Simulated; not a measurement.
**Nb5N: band-structure calculation**

System: Nb5N (P-62m, 6 atoms in the cell).
Method: DFT PBE, scalar-relativistic, plane waves, PAW, no spin polarisation.

The structure was made by a generator, so it may or may not be a known phase. Figures and captions count atoms from 1; the log counts them from 0 in places.

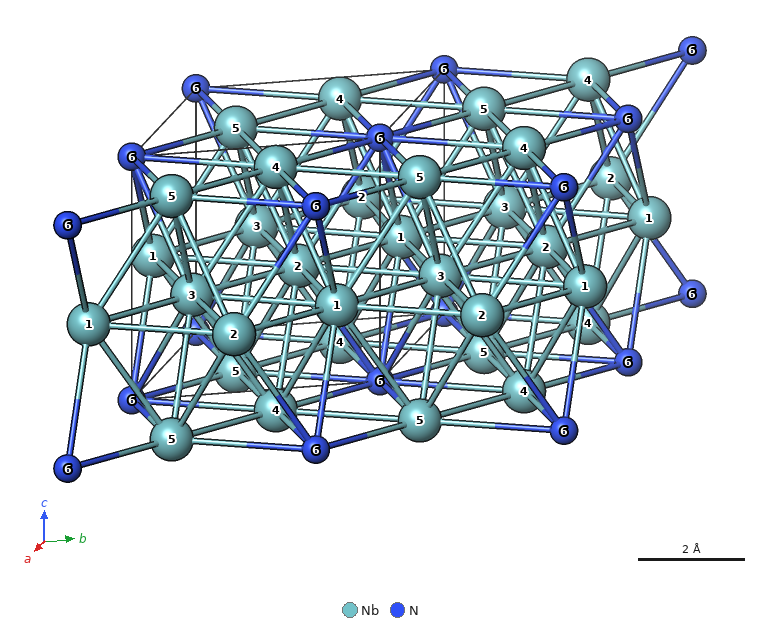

The structure (ball-and-stick view of the cell of the calculation, repeated 2 × 2 × 1, seen slightly off an axis; atoms are numbered from 1 in the order of the input). An atom can appear more than once, as a periodic image. Near neighbours in the periodic cell (some may lie outside the picture): Nb has 2 N at 2.89 Å and 10 Nb at 2.79 to 2.91 Å; Nb has 3 N at 2.82 Å and 9 Nb at 2.82 to 2.91 Å; N has 12 Nb at 2.82 to 2.89 Å.

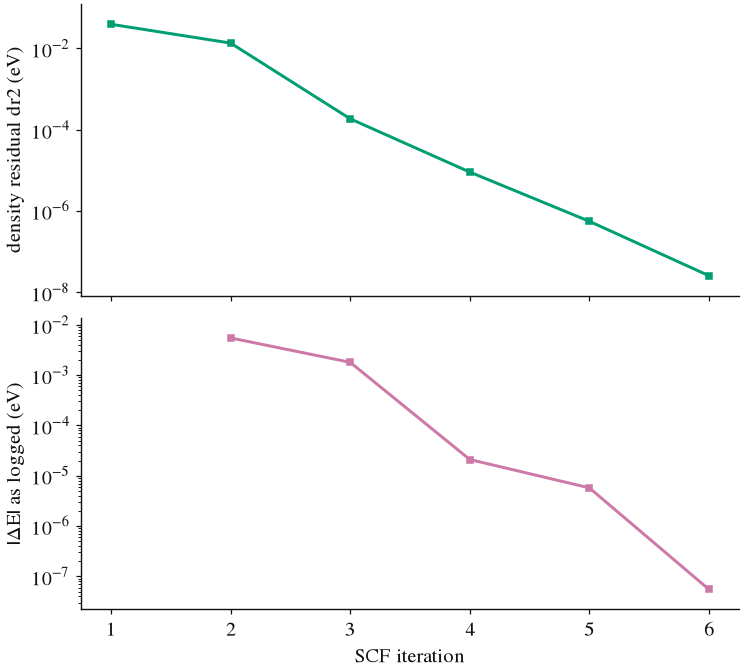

Convergence of the self-consistent field: density residual dr2 and size of the energy change against the SCF iteration. The residual falls at every step.

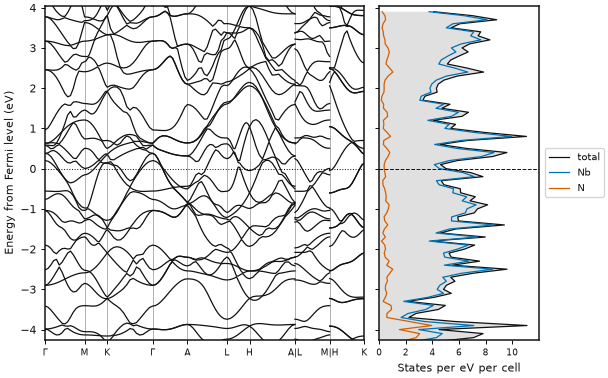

Band structure along Γ–M–K–Γ–A–L–H–A|L–M|H–K and density of states (projected on Löwdin-orthogonalised atomic shells), with energies from the Fermi level. Bands cross the Fermi level: a metal at this level of theory.

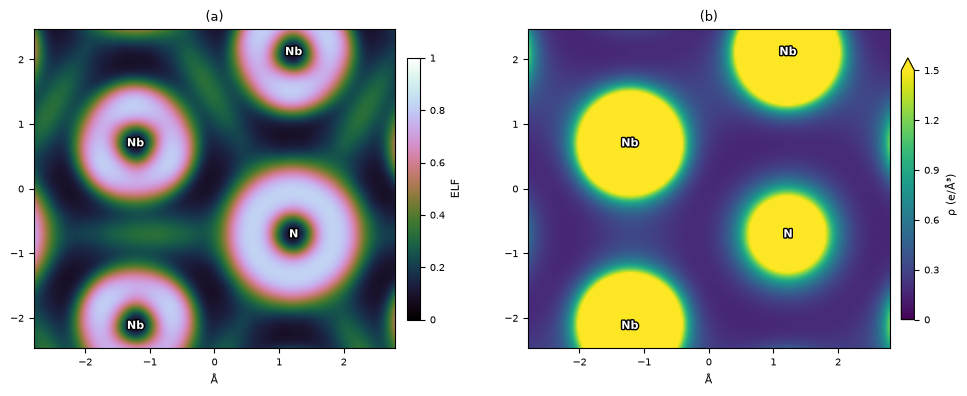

(a) electron localisation function; (b) valence pseudo-density on the (001) plane of the conventional cell. Atoms in the plane: Nb and N. Nb–N (2.82 Å): the density is about 0.18 e/Å³ at the midpoint; the ELF is about 0.10 at the midpoint (a polar contact without a shared pair, in a metal). Nb–Nb (2.82 Å): the density is about 0.32 e/Å³ at the midpoint; the ELF is about 0.30 at the midpoint (no shared electron pair). Away from the nuclei the density in this plane falls to 0.16 e/Å³ at its lowest. The strong features right at Nb lie inside the PAW spheres (semicore, d or f shells) and say nothing about bonding. In a PAW calculation such maps are meaningful between the atoms, not at the nuclei.

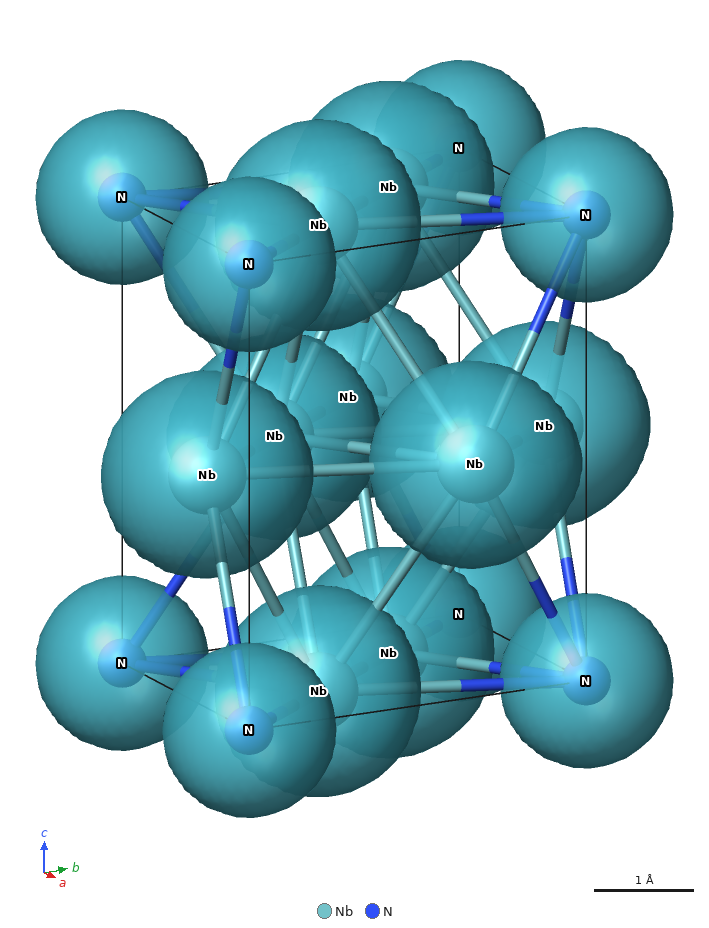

Isosurface of the valence electron density at 0.5 e/Å³ (cyan), seen slightly off an axis. Sticks mark near contacts. The outline is the cell set on symmetry axes. At this value the density breaks into separate islands; it holds about 75 % of the electrons treated as valence (semicore included). It is pinched off along the Nb–Nb (2.79 Å), Nb–N (2.82 Å), Nb–Nb (2.84 Å) and Nb–N (2.89 Å) contacts. On the grid the lowest density along these lines, outside the cores, is 0.33 e/Å³ (Nb–Nb, 2.79 Å), 0.18 e/Å³ (Nb–N, 2.82 Å), 0.31 e/Å³ (Nb–Nb, 2.84 Å) and 0.16 e/Å³ (Nb–N, 2.89 Å).

These pictures come from the run below.

The input
```yaml
crystal:
  lattice:
    - [4.8929971517, 0.0, 0.0]
    - [-2.4464985759, 4.237459834, 0.0]
    - [0.0, 0.0, 4.8051400372]
  atoms:
    - { symbol: Nb, position: [0.6707243067, 0.0, 0.5] }
    - { symbol: Nb, position: [0.0, 0.6707243067, 0.5] }
    - { symbol: Nb, position: [0.3292756933, 0.3292756933, 0.5] }
    - { symbol: Nb, position: [0.3333333333, 0.6666666667, 0.0] }
    - { symbol: Nb, position: [0.6666666667, 0.3333333333, 0.0] }
    - { symbol: "N", position: [0.0, 0.0, 0.0] }
basis:
  ecutwfc: 420
kpoints:
  mp_grid: { grid: [12, 12, 8] }
  band_path:
    path:
      - [[0.0, 0.0, 0.0], [0.5, 0.0, 0.0], [0.33333333, 0.33333333, 0.0], [0.0, 0.0, 0.0], [0.0, 0.0, 0.5], [0.5, 0.0, 0.5], [0.33333333, 0.33333333, 0.5], [0.0, 0.0, 0.5]]
      - [[0.5, 0.0, 0.5], [0.5, 0.0, 0.0]]
      - [[0.33333333, 0.33333333, 0.5], [0.33333333, 0.33333333, 0.0]]
    npoints: 14
hamiltonian:
  xc: pbe
scf:
  occupations: { method: gaussian, width: 0.1 }
  n_extra_bands: 15
output:
  forces: true
  stress: true
  eigenvalues: true
  populations: true
  dos: { projected: true, de: 0.02, nscf_kmesh: { grid: [15, 15, 10] } }
  bader: true
  write_density: true
  write_potential: true
  elf: true
  volumetric_format: npy
```

Launched with:
```bash
dft run input.yaml --threads 1 --pin off --max-ram 2560MiB --backend cpu --events-out ev --progress --plain --runs-dir out
```

Output
```
scf.n_extra_bands = 15 over 35 filled bands (N_el = 70.0): the run solves 50 bands
Engine: dft, aarch64-unknown-linux-gnu
Pseudopotentials: kind: paw
Pseudopotential: Nb, paw, valence charge 13, recommended cutoff 420 eV (normal), Nb.paw
Pseudopotential: N, paw, valence charge 5, recommended cutoff 420 eV (normal), N.paw
Functional definition: PBE
  parameter kappa = 0.804
  parameter beta = 0.06672455060314922
  exchange = pbe_x(kappa = kappa, mu = beta*pi^2/3)
  correlation = pbe_c(beta = beta)
Crystal: 6 atoms, lattice volume = 99.629 Å³
Basis set: ecut = 420 eV, 1967 PW (Γ), exchange–correlation on 72×72×72 points (8 copies of the dense FFT grid, shifted against one another)
Bands: 50, of which v1, the nominal top of the filled ones, is band 35 counted from 1 (34 counted from 0)
Symmetry: 12 space group operations
Space group: P-62m (ITA 189), of the structure as read, at distance tolerance 4.6e-5 Å
k-points: 95 of 1152 (time reversal used)
Non-local potential: Nb, projectors of the file, l = 0: 3, l = 1: 2, l = 2: 2, l = 3: 1
Non-local potential: N, projectors of the file, l = 0: 2, l = 1: 2, l = 2: 1
PAW form: soft (Blöchl's): semilocal exchange-correlation on the pseudo side does not see the compensation charge
PAW one-centre angular grid: Nb, 590 points (default); XC on 64 Gauss nodes
PAW one-centre angular grid: N, 110 points (default); XC on 64 Gauss nodes
Initial density: superposition of atomic densities (neutral atoms: chi_scale 0, normalization atom), corrected by the library's trained network
Initial wavefunctions: pseudopotential atomic-orbital guess
Functional: x = pbe(κ = 0.804, μ = 0.2195149727645171), c = pbe(β = 0.06672455060314922)
SCF iter   1: F=—  HF=-23140.997837 eV  |F-HF|=—  |Δ(HF+E_count)|=         —  Δρ=5.98e-3  dr2=3.92e-2  ethr=1.77e-3  ⟨swp⟩=5.5  Hψ=18073  notcnv=0  defer=32
preconditioner: auto → Kerker (q_TF=auto, 2.572 Å⁻¹)  [metal: Δε(μ)=0.003 eV  Ē_g=5.491 eV  σ=0.100 eV  W_gap=0.02  n_scr=26 (ndim 8)  ℏωp=20.4 eV  f_vac=0.000  D(μ)=5.17/eV (n_scr^D=58)]
SCF iter   2: F=—  HF=-23140.992382 eV  |F-HF|=—  |Δ(HF+E_count)|=   5.46e-3  Δρ=3.50e-3  dr2=1.35e-2  ethr=5.59e-5  ⟨swp⟩=1.0  Hψ=5510  notcnv=0  defer=70
SCF iter   3: F=—  HF=-23140.990594 eV  |F-HF|=—  |Δ(HF+E_count)|=   1.79e-3  Δρ=4.61e-4  dr2=1.85e-4  ethr=1.93e-5  ⟨swp⟩=2.0  Hψ=5323  notcnv=0  defer=70
SCF iter   4: F=—  HF=-23140.990573 eV  |F-HF|=—  |Δ(HF+E_count)|=   2.10e-5  Δρ=9.13e-5  dr2=9.05e-6  ethr=2.64e-7  ⟨swp⟩=2.7  Hψ=7173  notcnv=0  defer=70
SCF iter   5: F=—  HF=-23140.990579 eV  |F-HF|=—  |Δ(HF+E_count)|=   5.75e-6  Δρ=2.22e-5  dr2=5.56e-7  ethr=1.29e-8  ⟨swp⟩=2.6  Hψ=6846  notcnv=0  defer=70
SCF iter   6: F=-23140.990579 eV  HF=-23140.990579 eV  |F-HF|=8.08e-9  |Δ(HF+E_count)|=   5.53e-8  Δρ=4.92e-6  dr2=2.55e-8  ethr=1.43e-10  ⟨swp⟩=11.0  Hψ=28248  notcnv=0
SCF 1 converged in 6 iterations: F = -23140.990579 eV  dr2 = 2.55e-8
  greatest PAW one-centre occupation: 0.998 electrons in one spin orbital (limit 2), on the Nb atom at site 2 (counted from 0), in its partial waves of l = 0
NSCF: frozen V_eff on 129 k-points
NSCF: frozen V_eff on 162 k-points
SCF converged after 6 iterations
Free energy (F): -23140.990579 eV
Harris-Foulkes:  -23140.990579 eV  (|F-HF|=8.08e-9)
Internal energy: -23140.964609 eV  (E = F + TS)
E sigma→0 (E₀):  -23140.977594 eV
Entropy (-TS):   -0.025970 eV (-4.328 meV/atom)
Fermi energy:    17.016162 eV
--- Per-component energies (eV) ---
  E_band       = -366.116636
  E_kinetic    = 2098.715444
  E_local      = -3787.764840  (includes V_loc(G=0)·N_el)
  E_nonlocal   = 649.197340
  E_hartree    = 1184.659938
  E_xc         = -935.956944
  E_vxc        = -1138.714688  (∫ρ·V_xc dr)
  E_paw        = -15493.676436  (= ΣΔE_a)
  E_vpaw       = -556.872836  (= ΣTr[D̂ρ^β])
  E_aug_tail   = 0.000107  (compensation charges beyond the density's cutoff)
  E_ewald      = -6856.139218
  E_smearing   = -0.025970  (= −TS)
  E_closure    = -0.000000  (closes the sum)
  Σ components = -23140.990579   (vs F -23140.990579, Δ=0.00e0)
--- Forces (eV/Å), atoms counted from 1 ---
  atom   1  Nb    -0.00106878    -0.00000000    -0.00000000
  atom   2  Nb     0.00053439    -0.00092559    -0.00000000
  atom   3  Nb     0.00053439     0.00092559     0.00000000
  atom   4  Nb     0.00000000    -0.00000000     0.00000000
  atom   5  Nb    -0.00000000    -0.00000000    -0.00000000
  atom   6  N     -0.00000000    -0.00000000    -0.00000000
  max |Σ_I F_I| component: 2.48e-16 eV/Å
--- Stress (GPa, compression-positive) ---
        0.021817       0.000000       0.000000
        0.000000       0.021817       0.000000
        0.000000       0.000000      -0.036639
  P = ⅓ Tr σ = 0.0023 GPa (0.023 kbar)
--- Band table (eV; the first three rows and the last of 95) ---
  k-point 0: bands = ["-37.8022", "-37.5875", "-37.5217", "-37.4120", "-37.4120", "-14.4508", "-14.1960", "-14.1960", "-14.0579", "-13.9512", "-13.8825", "-13.8825", "-13.6493", "-13.5784", "-13.5784", "-13.3947", "-13.3947", "-13.1944", "-12.9452", "-12.9452", "3.4964", "11.8276", "13.0297", "13.0297", "13.5999", "14.1155", "14.1155", "14.5031", "15.1142", "15.9762", "15.9762", "16.2495", "16.4580", "17.2151", "17.3953", "17.3953", "17.6007", "17.6007", "17.6460", "17.6460", "17.9768", "19.4742", "19.4742", "20.1858", "20.1858", "20.7907", "20.7907", "21.0602", "21.3606", "21.3606"]
  k-point 1: bands = ["-37.7942", "-37.5958", "-37.5217", "-37.4119", "-37.4119", "-14.4178", "-14.1951", "-14.1951", "-14.0513", "-14.0198", "-13.9111", "-13.9111", "-13.5772", "-13.5684", "-13.5684", "-13.3744", "-13.3744", "-13.2391", "-12.9466", "-12.9466", "3.5099", "11.8079", "13.0152", "13.0152", "13.7206", "14.2785", "14.2785", "14.5853", "15.0052", "15.9442", "15.9442", "16.1854", "16.4818", "17.0750", "17.0771", "17.0771", "17.4700", "17.4700", "17.8222", "17.8222", "17.9637", "19.6069", "19.6069", "20.1973", "20.1973", "20.8719", "20.8719", "21.1554", "21.1554", "21.2040"]
  k-point 2: bands = ["-37.7715", "-37.6194", "-37.5216", "-37.4119", "-37.4119", "-14.3332", "-14.1963", "-14.1963", "-14.1294", "-14.0239", "-13.9609", "-13.9609", "-13.5631", "-13.5631", "-13.4592", "-13.3636", "-13.3226", "-13.3226", "-12.9503", "-12.9503", "3.5419", "11.8090", "13.0274", "13.0274", "13.9680", "14.6345", "14.6345", "14.7392", "14.7674", "15.8385", "15.8385", "16.0415", "16.5277", "16.6530", "16.6530", "16.8059", "17.3952", "17.3952", "17.7960", "17.7960", "17.9920", "19.8119", "19.8119", "20.0354", "20.0354", "20.7858", "20.8296", "20.8296", "21.1318", "21.1318"]
  k-point 94: bands = ["-37.6130", "-37.6130", "-37.5195", "-37.4988", "-37.4988", "-14.3412", "-14.2917", "-14.2917", "-14.1159", "-13.9540", "-13.9540", "-13.5051", "-13.5051", "-13.4843", "-13.4430", "-13.4430", "-13.3063", "-13.2207", "-13.2111", "-13.2111", "3.6787", "12.3643", "13.1012", "13.1012", "13.7889", "13.7889", "14.2819", "14.4722", "14.4722", "15.0838", "15.5422", "15.5422", "16.0261", "16.4114", "16.4114", "16.9670", "18.0601", "18.0601", "19.0731", "19.1584", "19.5019", "19.5019", "19.5281", "20.5148", "20.5148", "21.0538", "21.0538", "21.5306", "21.5306", "21.5349"]
--- Löwdin populations: 6 sites ---
  site symbol       q [e]
     0     Nb     12.8518
     1     Nb     12.8518
     2     Nb     12.8518
     3     Nb     12.7501
     4     Nb     12.7501
     5      N      5.6700
  spilling = 0.003918 (of n_electrons = 70.000000)
--- Bader charges: 6 sites ---
  site symbol  charge [e]  shift [e]
     0     Nb      0.1909     0.0000
     1     Nb      0.1909     0.0000
     2     Nb      0.1909     0.0000
     3     Nb      0.3041     0.0000
     4     Nb      0.3041     0.0000
     5      N     -1.1808     0.0000
  estimated error of the sums over rays = 6.7e-4 e
```

File bader_charges.tsv
```
# site	symbol	x_ang	y_ang	z_ang	partial_charge_e	electrons	volume_ang3	relative_density_drop	shared_charge_e	partial_wave_shift_e
# quadrature_error_electrons = 6.7e-4
0	Nb	3.2819	0.0000	2.4026	0.19087	40.80913	17.04	-	0.19087	0.00000
1	Nb	-1.6409	2.8422	2.4026	0.19088	40.80912	17.04	-	0.19088	0.00000
2	Nb	0.8056	1.3953	2.4026	0.19086	40.80914	17.04	-	0.19086	0.00000
3	Nb	0.0000	2.8250	0.0000	0.30410	40.69590	17.35	-	0.30410	0.00000
4	Nb	2.4465	1.4125	0.0000	0.30406	40.69594	17.35	-	0.30406	0.00000
5	N	0.0000	0.0000	0.0000	-1.18077	8.18077	13.82	-	-1.18077	0.00000
```

File populations.tsv
```
# site	symbol	l	j	q
# orbitals = lowdin
# n_electrons = 70.000000
# spilling = 0.003918
0	Nb	0_4S	-	1.903404
0	Nb	0_5S	-	0.680666
0	Nb	1_4P	-	5.963782
0	Nb	2_4D	-	4.303974
1	Nb	0_4S	-	1.903404
1	Nb	0_5S	-	0.680666
1	Nb	1_4P	-	5.963782
1	Nb	2_4D	-	4.303974
2	Nb	0_4S	-	1.903404
2	Nb	0_5S	-	0.680666
2	Nb	1_4P	-	5.963782
2	Nb	2_4D	-	4.303974
3	Nb	0_4S	-	1.909429
3	Nb	0_5S	-	0.671135
3	Nb	1_4P	-	5.969569
3	Nb	2_4D	-	4.199973
4	Nb	0_4S	-	1.909429
4	Nb	0_5S	-	0.671135
4	Nb	1_4P	-	5.969569
4	Nb	2_4D	-	4.199973
5	N	0_2S	-	1.830426
5	N	1_2P	-	3.839614
```

Key numbers

```tsv
quantity	value
outcome	converged
space group (tolerance 0.01 Å)	P-62m (189)
electrons treated	70
free energy	−23140.9906 eV
Fermi energy	17.016 eV
gap on the k-point mesh	none (metallic)
pressure	0.00 GPa
largest force (length of the vector)	0.001 eV/Å
hardware	1 thread of Arm Neoverse V1, 24 GiB of memory available, shared host
wall time	3 min
peak memory	0.74 GiB
```
